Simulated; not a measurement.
# NaBi: vibrational heat capacity

NaBi, tetragonal, space group P4/mmm (No. 123); a = 3.339 Å and c = 4.765 Å. The phonons behind the curve were computed with LDA by linear response on a 4 × 4 × 2 mesh of wavevectors (a plane-wave cutoff of 420 eV and 16 × 16 × 10 k-points), at the computed lattice constants.

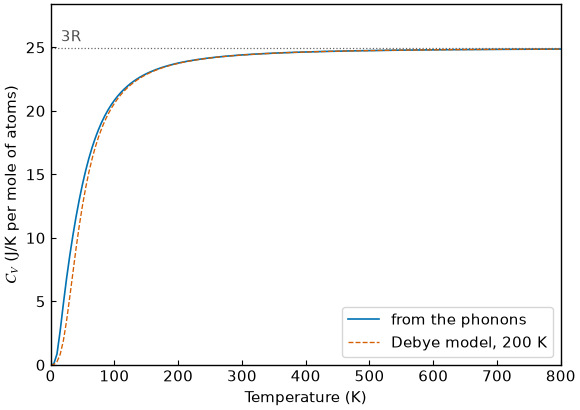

At 300 K the heat capacity is 24.4 J/K per mole of atoms, 98 % of the classical 3R = 24.9. It passes half of the classical value at 43 K. The highest phonon frequency is 173 cm⁻¹, which corresponds to 249 K: far below that temperature the stiffest modes are hardly excited. The dashed line is a Debye model with 200 K, taken from the second moment of the spectrum. It departs most near 25 K, where it is 3.3 J/K lower than the sum over the computed modes. All of this is harmonic, at constant volume.

The run (DFPT phonons, LDA, NaBi, 2 atoms, k-mesh 16×16×10, cutoff 420 eV, q-mesh 4×4×2) took 25 min on 4 threads of Intel Xeon at 2.50GHz (Skylake/Cascade Lake), shared host.
